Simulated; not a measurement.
# Phonon branches of Sc

Sc in the cubic space group Fm3̄m; a = 4.554 Å. Frequencies computed with PBEsol by density-functional perturbation theory on 4 × 4 × 4 wavevectors (a plane-wave cutoff of 420 eV and 12 × 12 × 12 k-points), at the computed lattice constants. The density of states is smoothed a little.

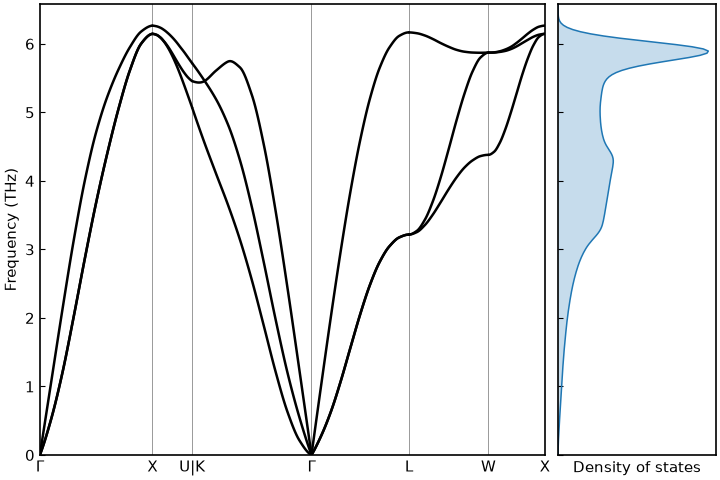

## Exercises

1. What is the highest frequency on the path, in THz and in meV?
2. Which of the acoustic branches coincide along a line from Γ?
3. How many atoms does the primitive cell hold, judging by the number of branches?

## Answers

1. 6.27 THz, which is 25.9 meV.
2. Along Γ–L, for example, the two lowest branches coincide: they are the transverse acoustic pair, which reaches 3.22 THz at L.
3. One: there are 3 branches, three for each atom.

Sc normally takes another structure (P6₃/mmc).

The underlying crystal structure is not the ambient form of Sc, or its cell was measured under non-ambient conditions.

Run time: 1.8 min on 4 threads of Arm Neoverse V1, shared host (DFPT phonons and electron-phonon coupling, PBEsol, Sc, 1 atom, k-mesh 12×12×12, cutoff 420 eV, q-mesh 4×4×4, dense mesh 16×16×16).
